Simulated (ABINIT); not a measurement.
# Beyond one shot: LiBH4 (F-43m)

How far does self-consistency move the gap of LiBH4 (F-43m)?

Main program and level: ABINIT 10.8.3; PBEsol and many-body steps on it, plane waves.

### 1. Set-up

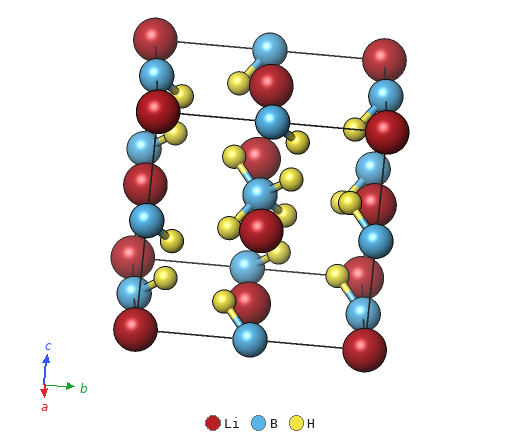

Start, viewed slightly off an axis; lithium red, boron blue, hydrogen yellow. This picture shows the conventional cell, with its axes. Some periodic images of atoms are drawn too.

Coordinates:

```cif
data_structure
_symmetry_space_group_name_H-M 'F-43m'
_symmetry_Int_Tables_number 216
_cell_length_a 5.7106
_cell_length_b 5.7106
_cell_length_c 5.7106
_cell_angle_alpha 90.000
_cell_angle_beta 90.000
_cell_angle_gamma 90.000
_cell_volume 186.23
loop_
_atom_site_label
_atom_site_type_symbol
_atom_site_symmetry_multiplicity
_atom_site_Wyckoff_symbol
_atom_site_fract_x
_atom_site_fract_y
_atom_site_fract_z
_atom_site_occupancy
Li1 Li 4 a 0.00000 0.00000 0.00000 1
B1 B 4 b 0.50000 0.00000 0.00000 1
H1 H 16 e 0.37679 0.12321 0.87679 1
```

The cell and positions are those that the Materials Project relaxed with its own functionals (PBE, PBE+U or r2SCAN), kept fixed.

### 2. Empty states on the mesh, 4×4×4 mesh, 44 bands

This step: ABINIT 10.8.3; DFT, PBEsol, plane waves, norm-conserving pseudopotentials.

The sums over transitions need many empty states on a uniform mesh; this step solves for them.

File run.abi:

```
acell 3*1.0 Angstrom
rprim 
  0.000000000000 2.855319000000 2.855319000000
  2.855319000000 0.000000000000 2.855319000000
  2.855319000000 2.855319000000 -0.000000000000
ntypat 3
znucl 3 5 1
natom 6
typat 1 2 3 3 3 3
xred 
  0.000000000000 0.000000000000 0.000000000000
  0.500000000000 0.500000000000 0.500000000000
  0.376786667500 0.376786667500 0.376786667500
  0.869639997500 0.376786667500 0.376786667500
  0.376786667500 0.376786667500 0.869639997500
  0.376786667500 0.869639997500 0.376786667500
pp_dirpath "pseudos"
pseudos "Li.upf, B.upf, H.upf"
ecut 34
ngkpt 4 4 4
nshiftk 1
shiftk 0 0 0
kptopt 1
chksymbreak 0
iscf -2
irdden 1
istwfk *1
nband 44
nbdbuf 4
tolwfr 1e-09
nstep 60
prtvol 0
indata_prefix "in"
outdata_prefix "out"
tmpdata_prefix "tmp"
```

On the command line:

```console
OMP_NUM_THREADS=1 mpirun -n 4 abinit run.abi > log
```

Numbers of over 12 decimals in the logs are rounded to 6 here.

What it wrote:

```text
.Version 10.8.3 of ABINIT. v10.8.2 released Aug 2026.

 Symmetries : space group F-4 3 m (#216); Bravais cF (face-center cubic)
[... echo of the input left out ...]
== DATASET  1 ==================================================================
-   mpi_nproc: 4, omp_nthreads: 1 (-1 if OMP is not activated)

--- !DatasetInfo
iteration_state: {dtset: 1, }
dimensions: {natom: 6, nkpt: 8, mband: 44, nsppol: 1, nspinor: 1, nspden: 1, mpw: 2996, }
cutoff_energies: {ecut:  34.0, pawecutdg:  -1.0, }
[...]
1.11721    1.15130    1.15130    1.18568    1.19669    1.19669    1.19669    1.40468
   1.46027    1.46027    1.51494    1.51494    1.51494    1.55810    1.55810    1.55810
   1.62888    1.62888    1.62889    1.67246
 prteigrs : prtvol=0 or 1, do not print more k-points.

== END DATASET(S) ==============================================================
================================================================================

 -outvars: echo values of variables after computation  --------
            nband          44
             nkpt           8
          spgroup         216
 [... the other variables as echoed above ...]

 Calculation completed.
```

Elapsed: 6.5 s, on 4 MPI ranks of Arm Neoverse V2, shared host; peak memory 0.28 GiB; 26 s of CPU time.

Numbers from this step:

```yaml
gap: 5.992 eV
k_of_the_valence_top: 0, 0, 0
k_of_the_conduction_bottom: 0.5, 0, 0
least_direct_gap: 6.297 eV
k_points_computed: 8
lowest_point_of_the_top_converged_band_above_the_valence_top: 42.99 eV
```

On this mesh the gap is 5.992 eV.

The density comes from a self-consistent run that is not shown.

### 3. Screening, 4×4×4 mesh, 40 bands, screening to 108.8 eV

The RPA dielectric matrix is built and inverted for each q.

This step: RPA screening on PBEsol, plane waves, norm-conserving pseudopotentials.

run.abi: that of step 2 with these lines changed.

```diff
@@ -24,10 +24,11 @@
 chksymbreak 0
-iscf -2
-irdden 1
 istwfk *1
-nband 44
-nbdbuf 4
-tolwfr 1e-09
-nstep 60
-prtvol 0
+occopt 1
+irdwfk 1
+optdriver 3
+nband 40
+ecuteps 4
+inclvkb 2
+awtr 1
+symchi 1
 indata_prefix "in"
```

What it wrote:

```text
.Version 10.8.3 of ABINIT. v10.8.2 released Aug 2026.

 Symmetries : space group F-4 3 m (#216); Bravais cF (face-center cubic)
[... echo of the input left out ...]
== DATASET  1 ==================================================================
-   mpi_nproc: 4, omp_nthreads: 1 (-1 if OMP is not activated)

--- !DatasetInfo
iteration_state: {dtset: 1, }
dimensions: {natom: 6, nkpt: 8, mband: 40, nsppol: 1, nspinor: 1, nspden: 1, mpw: 2996, }
cutoff_energies: {ecut:  34.0, pawecutdg:  -1.0, }
electrons: {nelect:   1.00000000E+01, charge:   0.00000000E+00, occopt:   1.00000000E+00, tsmear:   1.00000000E-02, }

 SCREENING: Calculation of the susceptibility and dielectric matrices

 Based on a program developped by R.W. Godby, V. Olevano, G. Onida, and L. Reining.
 Incorporated in ABINIT by V. Olevano, G.-M. Rignanese, and M. Torrent.
.Using double precision arithmetic ; gwpc =  8

[... cell and pseudopotentials left out ...]
--------------------------------------------------------------------------------

 ==== K-mesh for the wavefunctions ====
 Number of points in the irreducible wedge :     8
[... list of points left out ...]
 Together with 24 symmetry operations and time-reversal symmetry
 yields    64 points in the full Brillouin Zone.

 ==== Q-mesh for the screening function ====
 Number of points in the irreducible wedge :     8
[... list of points left out ...]
 Together with 24 symmetry operations and time-reversal symmetry
 yields    64 points in the full Brillouin Zone.

 setmesh: FFT mesh size selected  =    27x   27x   27
          total number of points  =        19683

 vcoul_init : cutoff-mode = AUXILIARY_FUNCTION
 q-points for optical limit:   1
     1)      0.000010    0.000020    0.000030

- screening: taking advantage of time-reversal symmetry
- Maximum band index for partially occupied states nbvw = 5
- Remaining bands to be divided among processors   nbcw = 35
- Number of bands treated by each node ~8

 Number of electrons calculated from density =   10.0000; Expected =   10.0000
 average of density, n =  0.031828
 r_s =    1.9575
 omega_plasma =   17.2092 [eV]

 calculating chi0 at frequencies [eV] :
  1    0.000000E+00    0.000000E+00
  2    0.000000E+00    1.720919E+01

--------------------------------------------------------------------------------
  q-point number  1        q = ( 0.000000, 0.000000, 0.000000) [r.l.u.]
--------------------------------------------------------------------------------
[... chi0 elements left out ...]
 For q-point:  0.000010 0.000020 0.000030
  dielectric constant =   2.8983
  dielectric constant without local fields =   3.2660

  Average fulfillment of the sum rule on Im[epsilon] for q-point    1 :     63.16  [%]
[... wings left out ...]
  q-point number  2        q = ( 0.250000, 0.000000, 0.000000) [r.l.u.]
--------------------------------------------------------------------------------
[... chi0 elements left out ...]
  Average fulfillment of the sum rule on Im[epsilon] for q-point    2 :     79.16  [%]

 [... 6 further q-points ...]
```

Wall time 4.4 s (4 MPI ranks); peak memory 0.47 GiB.

This step gave:

| Property | Result |
| --- | --- |
| ε∞ with local fields, on this mesh, along the program's q direction | 2.898 |
| the same without local fields | 3.266 |
| plasma frequency | 17.21 eV |
| plane waves in the screening matrix | 113 |

Local fields lower ε∞ by 11 %. On a Γ-centred mesh this coarse the value itself is usually too large, while a short band sum pulls it down.

### 4. G0W0

The self-energy is evaluated for the states that the input lists, and the levels follow from it, in one-shot runs by the linearised quasiparticle equation.

This step: G0W0 on PBEsol, plane waves, norm-conserving pseudopotentials.

run.abi: that of step 3 with these lines changed.

```diff
@@ -27,8 +27,17 @@
 irdwfk 1
-optdriver 3
+optdriver 4
 nband 40
+gwcalctyp 0
+ecutsigx 34
+symsigma 1
+nkptgw 2
+kptgw 
+  0.0000000000 0.0000000000 0.0000000000
+  0.5000000000 0.0000000000 0.0000000000
+bdgw 
+  3 9
+  4 8
 ecuteps 4
-inclvkb 2
-awtr 1
-symchi 1
+irdscr 1
+ppmodel 1
 indata_prefix "in"
```

What it wrote:

```text
.Version 10.8.3 of ABINIT. v10.8.2 released Aug 2026.

 Symmetries : space group F-4 3 m (#216); Bravais cF (face-center cubic)
[... echo of the input left out ...]
== DATASET  1 ==================================================================
-   mpi_nproc: 4, omp_nthreads: 1 (-1 if OMP is not activated)

--- !DatasetInfo
iteration_state: {dtset: 1, }
dimensions: {natom: 6, nkpt: 8, mband: 40, nsppol: 1, nspinor: 1, nspden: 1, mpw: 2996, }
cutoff_energies: {ecut:  34.0, pawecutdg:  -1.0, }
electrons: {nelect:   1.00000000E+01, charge:   0.00000000E+00, occopt:   1.00000000E+00, tsmear:   1.00000000E-02, }

 SIGMA: Calculation of the GW corrections

 Based on a program developped by R.W. Godby, V. Olevano, G. Onida, and L. Reining.
 Incorporated in ABINIT by V. Olevano, G.-M. Rignanese, and M. Torrent.
.Using double precision arithmetic ; gwpc =  8

[... cell and pseudopotentials left out ...]
--------------------------------------------------------------------------------

 ==== K-mesh for the wavefunctions ====
 Number of points in the irreducible wedge :     8
[... list of points left out ...]
 Together with 24 symmetry operations and time-reversal symmetry
 yields    64 points in the full Brillouin Zone.

 ==== Q-mesh for screening function ====
 Number of points in the irreducible wedge :     8
[... list of points left out ...]
 Together with 24 symmetry operations and time-reversal symmetry
 yields    64 points in the full Brillouin Zone.

 vcoul_init : cutoff-mode = AUXILIARY_FUNCTION
 q-points for optical limit:   1
     1)      0.000010    0.000020    0.000030
 setmesh: FFT mesh size selected  =    45x   45x   45
          total number of points  =        91125

 Number of electrons calculated from density =   10.0000; Expected =   10.0000
 average of density, n =  0.031828
 r_s =    1.9575
 omega_plasma =   17.2092 [eV]

 === KS Band Gaps ===
  >>>> For spin  1
   Minimum direct gap =   6.2975 [eV], located at k-point      :   0.5000  0.0000  0.0000
   Fundamental gap    =   5.9924 [eV], Top of valence bands at :   0.0000  0.0000  0.0000
                                       Bottom of conduction at :   0.5000  0.0000  0.0000
 SIGMA fundamental parameters:
 PLASMON POLE MODEL  1
 number of plane-waves for SigmaX                 2975
 number of plane-waves for SigmaC and W            113
 number of plane-waves for wavefunctions          2975
 number of bands                                    40
 number of independent spin polarizations            1
 number of spinorial components                      1
 number of k-points in IBZ                           8
 number of q-points in IBZ                           8
 number of symmetry operations                      24
 number of k-points in BZ                           64
 number of q-points in BZ                           64
 number of frequencies for dSigma/dE                 9
 frequency step for dSigma/dE [eV]                0.25
 number of omega for Sigma on real axis              0
 max omega for Sigma on real axis  [eV]           0.00
 zcut for avoiding poles [eV]                     0.10

 EPSILON^-1 parameters (SCR file):
 dimension of the eps^-1 matrix on file            113
 dimension of the eps^-1 matrix used               113
 number of plane-waves for wavefunctions          2975
 number of bands                                    40
 number of q-points in IBZ                           8
 number of frequencies                               2
 number of real frequencies                          1
 number of imag frequencies                          1

 matrix elements of self-energy operator (all in [eV])

 Perturbative Calculation

--- !SelfEnergy_ee
iteration_state: {dtset: 1, }
kpoint     : [   0.000,    0.000,    0.000, ]
spin       : 1
KS_gap     :    7.219
QP_gap     :    9.795
Delta_QP_KS:    2.576
data: !SigmaeeData |
     Band     E0 <VxcDFT>   SigX SigC(E0)      Z dSigC/dE  Sig(E)    E-E0       E
        3  -1.929 -12.774 -16.783   2.432   0.800  -0.250 -14.035  -1.261  -3.190
        4  -1.929 -12.774 -16.783   2.432   0.800  -0.250 -14.035  -1.261  -3.190
        5  -1.929 -12.774 -16.783   2.432   0.800  -0.250 -14.035  -1.261  -3.190
        6   5.290  -9.998  -5.046  -3.355   0.824  -0.214  -8.683   1.315   6.604
        7   6.874  -8.805  -3.908  -3.225   0.836  -0.196  -7.407   1.398   8.271
        8   6.874  -8.805  -3.908  -3.225   0.836  -0.196  -7.407   1.398   8.271
[...]
--- !SelfEnergy_ee
iteration_state: {dtset: 1, }
kpoint     : [   0.500,    0.000,    0.000, ]
spin       : 1
KS_gap     :    6.297
QP_gap     :    8.727
Delta_QP_KS:    2.430
data: !SigmaeeData |
     Band     E0 <VxcDFT>   SigX SigC(E0)      Z dSigC/dE  Sig(E)    E-E0       E
[...]
6   4.063  -8.521  -4.170  -3.001   0.839  -0.191  -7.388   1.133   5.196
        7   6.420  -7.795  -3.007  -3.254   0.842  -0.187  -6.503   1.292   7.712
        8   6.420  -7.795  -3.007  -3.254   0.842  -0.187  -6.503   1.292   7.712

== END DATASET(S) ==============================================================
================================================================================

 -outvars: echo values of variables after computation  --------
           etotal      0.0000000000E+00
            nband          40
             nkpt           8
          spgroup         216
 [... the other variables as echoed above ...]

 Calculation completed.
```

The job ended after 3.1 s (4 MPI ranks; peak memory 0.57 GiB; 12 s of CPU time).

Numbers from this step:

```
G0W0 gap on the points computed              : 8.386 eV
starting gap on the mesh                     : 5.992 eV
k of the valence top                         : 0, 0, 0
k of the conduction bottom                   : 0.5, 0, 0
Z at the valence top                         : 0.8
Z at the conduction bottom                   : 0.839
least direct G0W0 gap on the computed points : 8.727 eV
```

The gap on the mesh goes from 5.99 eV to 8.39 eV, a correction of +2.39 eV.

### 5. QSGW, cycle 1

This step: QSGW on PBEsol, plane waves, norm-conserving pseudopotentials.

run.abi: that of step 4 with these lines changed.

```diff
@@ -29,12 +29,24 @@
 nband 40
-gwcalctyp 0
+gwcalctyp 28
 ecutsigx 34
-symsigma 1
-nkptgw 2
+symsigma 0
+nkptgw 8
 kptgw 
   0.0000000000 0.0000000000 0.0000000000
+  0.2500000000 0.0000000000 0.0000000000
   0.5000000000 0.0000000000 0.0000000000
+  0.2500000000 0.2500000000 0.0000000000
+  0.5000000000 0.2500000000 0.0000000000
+  -0.2500000000 0.2500000000 0.0000000000
+  0.5000000000 0.5000000000 0.0000000000
+  -0.2500000000 0.5000000000 0.2500000000
 bdgw 
-  3 9
-  4 8
+  1 13
+  1 13
+  1 13
+  1 13
+  1 13
+  1 13
+  1 13
+  1 13
 ecuteps 4
```

What it wrote:

```text
.Version 10.8.3 of ABINIT. v10.8.2 released Aug 2026.

 Symmetries : space group F-4 3 m (#216); Bravais cF (face-center cubic)
[... echo of the input left out ...]
== DATASET  1 ==================================================================
-   mpi_nproc: 4, omp_nthreads: 1 (-1 if OMP is not activated)

--- !DatasetInfo
iteration_state: {dtset: 1, }
dimensions: {natom: 6, nkpt: 8, mband: 40, nsppol: 1, nspinor: 1, nspden: 1, mpw: 2996, }
cutoff_energies: {ecut:  34.0, pawecutdg:  -1.0, }
electrons: {nelect:   1.00000000E+01, charge:   0.00000000E+00, occopt:   1.00000000E+00, tsmear:   1.00000000E-02, }

 SIGMA: Calculation of the GW corrections

 Based on a program developped by R.W. Godby, V. Olevano, G. Onida, and L. Reining.
 Incorporated in ABINIT by V. Olevano, G.-M. Rignanese, and M. Torrent.
.Using double precision arithmetic ; gwpc =  8

[... cell and pseudopotentials left out ...]
--------------------------------------------------------------------------------

 ==== K-mesh for the wavefunctions ====
 Number of points in the irreducible wedge :     8
[... list of points left out ...]
 Together with 24 symmetry operations and time-reversal symmetry
 yields    64 points in the full Brillouin Zone.

 ==== Q-mesh for screening function ====
 Number of points in the irreducible wedge :     8
[... list of points left out ...]
 Together with 24 symmetry operations and time-reversal symmetry
 yields    64 points in the full Brillouin Zone.

 vcoul_init : cutoff-mode = AUXILIARY_FUNCTION
 q-points for optical limit:   1
     1)      0.000010    0.000020    0.000030
 setmesh: FFT mesh size selected  =    45x   45x   45
          total number of points  =        91125

 Number of electrons calculated from density =   10.0000; Expected =   10.0000
[...]
QP_gap     :    9.976
Delta_QP_KS:    2.952
data: !SigmaeeData |
     Band     E_DFT   <VxcDFT>   E(N-1)  <Hhartree>   SigX  SigC[E(N-1)]    Z     dSigC/dE  Sig[E(N)]  DeltaE  E(N)_pert E(N)_diago
[...]
--- !SelfEnergy_ee
iteration_state: {dtset: 1, }
kpoint     : [  -0.250,    0.500,    0.250, ]
spin       : 1
KS_gap     :    8.729
QP_gap     :   11.666
Delta_QP_KS:    2.937
data: !SigmaeeData |
     Band     E_DFT   <VxcDFT>   E(N-1)  <Hhartree>   SigX  SigC[E(N-1)]    Z     dSigC/dE  Sig[E(N)]  DeltaE  E(N)_pert E(N)_diago
[...]
12    12.641   -11.098    12.641    23.739    -4.669    -4.082     1.000     0.000    -8.751     2.347    14.989    14.992
       13    15.613   -10.266    15.613    25.879    -3.604    -4.727     1.000     0.000    -8.331     1.935    17.548    17.548

 New Fermi energy :        3.352952E-02 Ha ,    9.123848E-01 eV
 New Exchange energy :    -3.948528E+00 Ha ,   -1.074449E+02 eV

 === QP Band Gaps ===
  >>>> For spin  1
   Minimum direct gap =   9.2526 [eV], located at k-point      :   0.5000  0.0000  0.0000
   Fundamental gap    =   8.8457 [eV], Top of valence bands at :   0.0000  0.0000  0.0000
                                       Bottom of conduction at :   0.5000  0.5000  0.0000

 writing QP data on file : out_QPS

 Convergence of QP corrections
 >>>>> For spin  1 <<<<<
.  kptgw no:  1; Maximum DeltaE = ( -10.560   0.007) for band index:  1
.  kptgw no:  2; Maximum DeltaE = ( -10.557   0.001) for band index:  1
.  kptgw no:  3; Maximum DeltaE = ( -10.557  -0.000) for band index:  1
[...]
.  kptgw no:  7; Maximum DeltaE = ( -10.554   0.003) for band index:  1
.  kptgw no:  8; Maximum DeltaE = ( -10.555   0.002) for band index:  1

== END DATASET(S) ==============================================================
================================================================================

 -outvars: echo values of variables after computation  --------
           etotal      0.0000000000E+00
            nband          40
             nkpt           8
          spgroup         216
 [... the other variables as echoed above ...]

 Calculation completed.
```

Run time: 34 s. Hardware: 4 MPI ranks; peak memory 1.1 GiB.

Numbers from this step:

| Item | Value |
| --- | --- |
| quasiparticle gap on the mesh | 8.845 eV |
| gap of the density functional on the mesh | 5.992 eV |
| k of the valence top | 0, 0, 0 |
| k of the conduction bottom | 0.5, 0.5, 0 |
| Z at the valence top | 1 |
| Z at the conduction bottom | 1 |
| least direct quasiparticle gap on the computed points | 9.252 eV |

Against G0W0 in ABINIT (4×4×4 mesh, 40 bands, screening to 108.8 eV, Godby-Needs plasmon pole), the gap moves by +0.459 eV.

(Part 1 of 3 ends here.)

[Paths, hosts, dates, memory and timing lines, banners, echoed tables and standing remarks are left out of the program output.]

[Logs are printed without paths, hosts, clocks, repeated set-up lines and the standing remarks that a program may print on its own settings, such as how far it seeks lower states.]

[Runs of the session that timed out or met a known fault of the program may be left out.]

[Hosts, paths, dates, database ids (printed as entryN), source tags and the programs' standing remarks are cut or masked in the printed files.]

[G0W0 gaps are taken among the corrected bands and points alone; a level outside them can change the order at an edge.]

[Where the unnamed code stands beside ABINIT at settings called matched, ABINIT's density can come from a denser mesh and the files from another edition; pairs whose starting gaps differed by over 0.03 eV were left out, so agreement reads better than it is.]
